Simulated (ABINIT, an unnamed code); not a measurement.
# Quasiparticle gap of LiHF2 (C2/m) in ABINIT, part 3 of 3

Aim: the G0W0 gap of LiHF2 (C2/m) on PBEsol, step by step.

ABINIT 10.8.3.22 (patched build); PBEsol and many-body steps on it, plane waves. Known limits of the many-body steps: not at the basis limit; coarse k mesh.

So far. Step 3 (Bands along the symmetry lines): The gap is 8.408 eV, +0.003 eV from the run before at this level. Step 4 (Empty states on the mesh, 4×4×2 mesh, 68 bands): On this mesh the gap is 8.408 eV.

### Step 5. Screening, 4×4×2 mesh, 62 bands, screening to 176.9 eV

The RPA dielectric matrix is built and inverted for each q.

This step: RPA screening on PBEsol, plane waves, norm-conserving pseudopotentials.

Contents of run.abi:

```
acell 3*1.0 Angstrom
rprim 
  2.547496000000 -1.534899000000 0.000000000000
  2.547496000000 1.534899000000 0.000000000000
  -2.526944000000 -0.000000000000 4.201520000000
ntypat 3
znucl 3 1 9
natom 4
typat 1 2 3 3
xred 
  0.000000000000 0.000000000000 0.000000000000
  0.000000000000 0.000000000000 0.500000000000
  0.209803000000 0.209803000000 0.750702000000
  0.790197000000 0.790197000000 0.249298000000
pp_dirpath "pseudos"
pseudos "Li.upf, H.upf, F.upf"
ecut 36
ngkpt 4 4 2
nshiftk 1
shiftk 0 0 0
kptopt 1
chksymbreak 0
istwfk *1
occopt 1
irdwfk 1
optdriver 3
nband 62
ecuteps 6.5
inclvkb 2
awtr 1
symchi 1
indata_prefix "in"
outdata_prefix "out"
tmpdata_prefix "tmp"
```

Command:

```console
$ abinit run.abi > log
```

Numbers of over 12 decimals in the logs are rounded to 6 here.

Log:

```text
.Version 10.8.3.22 of ABINIT. v10.8.2 released Aug 2026.

 Symmetries : space group C2/m (# 12); Bravais mC (1-face-center monocl.)
[... echo of the input left out ...]
== DATASET  1 ==================================================================
-   mpi_nproc: 1, omp_nthreads: -1 (-1 if OMP is not activated)

--- !DatasetInfo
iteration_state: {dtset: 1, }
dimensions: {natom: 4, nkpt: 14, mband: 62, nsppol: 1, nspinor: 1, nspden: 1, mpw: 2327, }
cutoff_energies: {ecut:  36.0, pawecutdg:  -1.0, }
electrons: {nelect:   1.80000000E+01, charge:   0.00000000E+00, occopt:   1.00000000E+00, tsmear:   1.00000000E-02, }

 SCREENING: Calculation of the susceptibility and dielectric matrices

 Based on a program developped by R.W. Godby, V. Olevano, G. Onida, and L. Reining.
 Incorporated in ABINIT by V. Olevano, G.-M. Rignanese, and M. Torrent.
.Using double precision arithmetic ; gwpc =  8

[... cell and pseudopotentials left out ...]
--------------------------------------------------------------------------------

 ==== K-mesh for the wavefunctions ====
 Number of points in the irreducible wedge :    14
[... list of points left out ...]
 Together with  4 symmetry operations and time-reversal symmetry
 yields    32 points in the full Brillouin Zone.

 ==== Q-mesh for the screening function ====
 Number of points in the irreducible wedge :    14
[... list of points left out ...]
 Together with  4 symmetry operations and time-reversal symmetry
 yields    32 points in the full Brillouin Zone.

 setmesh: FFT mesh size selected  =    20x   20x   32
          total number of points  =        12800

 vcoul_init : cutoff-mode = AUXILIARY_FUNCTION
 q-points for optical limit:   1
     1)      0.000010    0.000020    0.000030

- screening: taking advantage of time-reversal symmetry
- Maximum band index for partially occupied states nbvw = 9
- Remaining bands to be divided among processors   nbcw = 53
- Number of bands treated by each node ~53

 Number of electrons calculated from density =   18.0000; Expected =   18.0000
 average of density, n =  0.081179
 r_s =    1.4327
 omega_plasma =   27.4839 [eV]

 calculating chi0 at frequencies [eV] :
  1    0.000000E+00    0.000000E+00
  2    0.000000E+00    2.748392E+01

--------------------------------------------------------------------------------
  q-point number  1        q = ( 0.000000, 0.000000, 0.000000) [r.l.u.]
--------------------------------------------------------------------------------
[... chi0 elements left out ...]
 For q-point:  0.000010 0.000020 0.000030
  dielectric constant =   2.0532
  dielectric constant without local fields =   2.1800

  Average fulfillment of the sum rule on Im[epsilon] for q-point    1 :     54.73  [%]
[... wings left out ...]
  q-point number  2        q = ( 0.250000, 0.000000, 0.000000) [r.l.u.]
--------------------------------------------------------------------------------
[... chi0 elements left out ...]
  Average fulfillment of the sum rule on Im[epsilon] for q-point    2 :     65.92  [%]

 [... 12 further q-points ...]
```

Numbers from this step:

| Quantity | Value |
| --- | --- |
| ε∞ with local fields, on this mesh, along the program's q direction | 2.053 |
| the same without local fields | 2.18 |
| plasma frequency | 27.48 eV |
| plane waves in the screening matrix | 183 |

Local fields lower ε∞ by 6 %. On a Γ-centred mesh this coarse the value itself is usually too large, while a short band sum pulls it down.

### Step 6. Self-energy, 4×4×2 mesh, 62 bands, screening to 176.9 eV

The self-energy is evaluated for the states that the input lists, and the levels follow from it, in one-shot runs by the linearised quasiparticle equation.

This step: G0W0 on PBEsol, plane waves, norm-conserving pseudopotentials.

Edit run.abi of step 5 so:

```diff
@@ -25,8 +25,17 @@
 irdwfk 1
-optdriver 3
+optdriver 4
 nband 62
+gwcalctyp 0
+ecutsigx 36
+symsigma 1
+nkptgw 2
+kptgw 
+  0.0000000000 0.0000000000 0.5000000000
+  0.0000000000 0.0000000000 0.0000000000
+bdgw 
+  8 11
+  8 11
 ecuteps 6.5
-inclvkb 2
-awtr 1
-symchi 1
+irdscr 1
+ppmodel 1
 indata_prefix "in"
```

Command:

```console
$ abinit run.abi > log
```

Log:

```text
.Version 10.8.3.22 of ABINIT. v10.8.2 released Aug 2026.

 Symmetries : space group C2/m (# 12); Bravais mC (1-face-center monocl.)
[... echo of the input left out ...]
== DATASET  1 ==================================================================
-   mpi_nproc: 1, omp_nthreads: -1 (-1 if OMP is not activated)

--- !DatasetInfo
iteration_state: {dtset: 1, }
dimensions: {natom: 4, nkpt: 14, mband: 62, nsppol: 1, nspinor: 1, nspden: 1, mpw: 2327, }
cutoff_energies: {ecut:  36.0, pawecutdg:  -1.0, }
electrons: {nelect:   1.80000000E+01, charge:   0.00000000E+00, occopt:   1.00000000E+00, tsmear:   1.00000000E-02, }

 SIGMA: Calculation of the GW corrections

 Based on a program developped by R.W. Godby, V. Olevano, G. Onida, and L. Reining.
 Incorporated in ABINIT by V. Olevano, G.-M. Rignanese, and M. Torrent.
.Using double precision arithmetic ; gwpc =  8

[... cell and pseudopotentials left out ...]
--------------------------------------------------------------------------------

 ==== K-mesh for the wavefunctions ====
 Number of points in the irreducible wedge :    14
[... list of points left out ...]
 Together with  4 symmetry operations and time-reversal symmetry
 yields    32 points in the full Brillouin Zone.

 ==== Q-mesh for screening function ====
 Number of points in the irreducible wedge :    14
[... list of points left out ...]
 Together with  4 symmetry operations and time-reversal symmetry
 yields    32 points in the full Brillouin Zone.

 vcoul_init : cutoff-mode = AUXILIARY_FUNCTION
 q-points for optical limit:   1
     1)      0.000010    0.000020    0.000030
 setmesh: FFT mesh size selected  =    27x   27x   45
          total number of points  =        32805

 Number of electrons calculated from density =   18.0000; Expected =   18.0000
 average of density, n =  0.081179
 r_s =    1.4327
 omega_plasma =   27.4839 [eV]

 === KS Band Gaps ===
  >>>> For spin  1
   Minimum direct gap =   8.5313 [eV], located at k-point      :   0.0000  0.0000  0.0000
   Fundamental gap    =   8.4081 [eV], Top of valence bands at :   0.0000  0.0000  0.5000
                                       Bottom of conduction at :   0.0000  0.0000  0.0000
 SIGMA fundamental parameters:
 PLASMON POLE MODEL  1
 number of plane-waves for SigmaX                 2327
 number of plane-waves for SigmaC and W            183
 number of plane-waves for wavefunctions          2327
 number of bands                                    62
 number of independent spin polarizations            1
 number of spinorial components                      1
 number of k-points in IBZ                          14
 number of q-points in IBZ                          14
 number of symmetry operations                       4
 number of k-points in BZ                           32
 number of q-points in BZ                           32
 number of frequencies for dSigma/dE                 9
 frequency step for dSigma/dE [eV]                0.25
 number of omega for Sigma on real axis              0
 max omega for Sigma on real axis  [eV]           0.00
 zcut for avoiding poles [eV]                     0.10

 EPSILON^-1 parameters (SCR file):
 dimension of the eps^-1 matrix on file            183
 dimension of the eps^-1 matrix used               183
 number of plane-waves for wavefunctions          2327
 number of bands                                    62
 number of q-points in IBZ                          14
 number of frequencies                               2
 number of real frequencies                          1
 number of imag frequencies                          1

 matrix elements of self-energy operator (all in [eV])

 Perturbative Calculation

--- !SelfEnergy_ee
iteration_state: {dtset: 1, }
kpoint     : [   0.000,    0.000,    0.500, ]
spin       : 1
KS_gap     :    9.591
QP_gap     :   13.940
Delta_QP_KS:    4.349
data: !SigmaeeData |
     Band     E0 <VxcDFT>   SigX SigC(E0)      Z dSigC/dE  Sig(E)    E-E0       E
        8  -2.711 -22.449 -30.373   4.852   0.830  -0.204 -25.000  -2.550  -5.261
        9  -2.601 -22.716 -30.636   4.876   0.830  -0.205 -25.242  -2.526  -5.127
       10   6.990 -10.436  -5.691  -2.709   0.896  -0.117  -8.613   1.823   8.813
       11   9.683 -11.936  -6.668  -2.895   0.889  -0.125  -9.827   2.109  11.792

--- !SelfEnergy_ee
iteration_state: {dtset: 1, }
kpoint     : [   0.000,    0.000,    0.000, ]
spin       : 1
KS_gap     :    8.531
QP_gap     :   12.564
Delta_QP_KS:    4.033
data: !SigmaeeData |
     Band     E0 <VxcDFT>   SigX SigC(E0)      Z dSigC/dE  Sig(E)    E-E0       E
        8  -2.809 -22.503 -30.483   4.879   0.829  -0.206 -25.075  -2.572  -5.381
        9  -2.724 -23.300 -30.563   4.489   0.835  -0.198 -25.616  -2.316  -5.040
       10   5.807 -10.780  -6.129  -2.735   0.896  -0.116  -9.063   1.717   7.525
       11  10.146  -8.563  -3.435  -3.052   0.902  -0.109  -6.691   1.872  12.018

== END DATASET(S) ==============================================================
================================================================================

 -outvars: echo values of variables after computation  --------
           etotal      0.0000000000E+00
            nband          62
             nkpt          14
          spgroup          12
 [... the other variables as echoed above ...]

 Calculation completed.
```

This step gave:

```
G0W0 gap on the points computed              : 12.57 eV
starting gap on the mesh                     : 8.408 eV
k of the valence top                         : 0, 0, 0
k of the conduction bottom                   : 0, 0, 0
Z at the valence top                         : 0.835
Z at the conduction bottom                   : 0.896
least direct G0W0 gap on the computed points : 12.57 eV
```

The gap on the mesh goes from 8.41 eV to 12.57 eV, a correction of +4.16 eV.

Limits: finite bands, cutoff and mesh; coarse k mesh. v1 is the top filled band, c1 the lowest empty one. Levels before and after the correction, in eV, zero at the valence-band top of each column:

|  | conduction bottom | valence top |
| --- | --- | --- |
| Kohn-Sham | 8.41 | 0.00 |
| G0W0 | 12.56 | 0.00 |

|  | level | energy (eV) |
| --- | --- | --- |
| Kohn-Sham | Γ v2 | -0.209 |
| Kohn-Sham | Γ v1 | -0.123 |
| Kohn-Sham | Γ c1 | 8.408 |
| Kohn-Sham | Γ c2 | 12.747 |
| G0W0 | Γ v2 | -0.341 |
| G0W0 | Γ v1 | 0.000 |
| G0W0 | Γ c1 | 12.565 |
| G0W0 | Γ c2 | 17.058 |

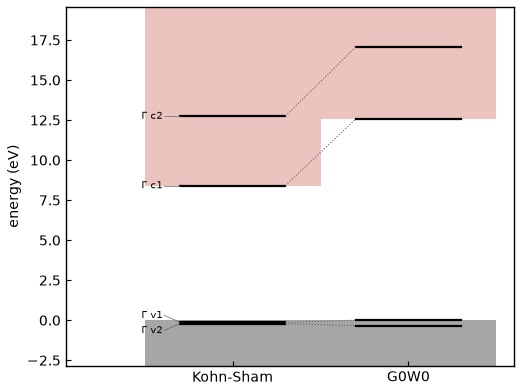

Levels before and after the correction. Shaded: valence and conduction bands.

### Step 8. Outcome

| Property | Result |
| --- | --- |
| PBEsol gap | 8.40 eV, indirect |
| G0W0 gap on the mesh | 12.57 eV |
| GW settings | 4×4×2 mesh, 62 bands, screening to 176.9 eV, Godby-Needs plasmon pole |
| known limits | not at the basis limit; coarse k mesh |

What this shows: G0W0 moves the gap on the mesh from 8.41 eV to 12.57 eV (+4.16 eV), with Z of 0.83 and 0.90 at the edges. Local fields lower the RPA ε∞ on this mesh from 2.18 to 2.05; a Γ-centred mesh this coarse tends to raise both, most where the direct gap is narrow, while a short band sum lowers them. Only 2 of the mesh's irreducible points were corrected, so a valley elsewhere could overtake. The dearest step here is «ground state». Bands and cutoff are finite, so the gap is not at the basis limit. The miss can reach some tenths of an eV and take either sign; the mesh is an error of its own. In the G0W0 run levels were corrected at 2 k points alone, so a gap called «on the mesh» is the least over those, and an edge elsewhere would be missed. The 4×4×2 mesh is coarse for this cell, which bears on the long-range parts of exchange and screening.

[Paths, hosts, dates, memory and timing lines, banners, echoed tables and standing remarks are left out of the program output.]

[Logs are printed without paths, hosts, clocks, repeated set-up lines and the standing remarks that a program may print on its own settings, such as how far it seeks lower states.]

[Runs of the session that timed out or met a known fault of the program may be left out.]

[Hosts, paths, dates, database ids (printed as entryN), source tags and the programs' standing remarks are cut or masked in the printed files.]

[G0W0 gaps are taken among the corrected bands and points alone; a level outside them can change the order at an edge.]

[Where the unnamed code stands beside ABINIT at settings called matched, ABINIT's density can come from a denser mesh and the files from another edition; pairs whose starting gaps differed by over 0.03 eV were left out, so agreement reads better than it is.]
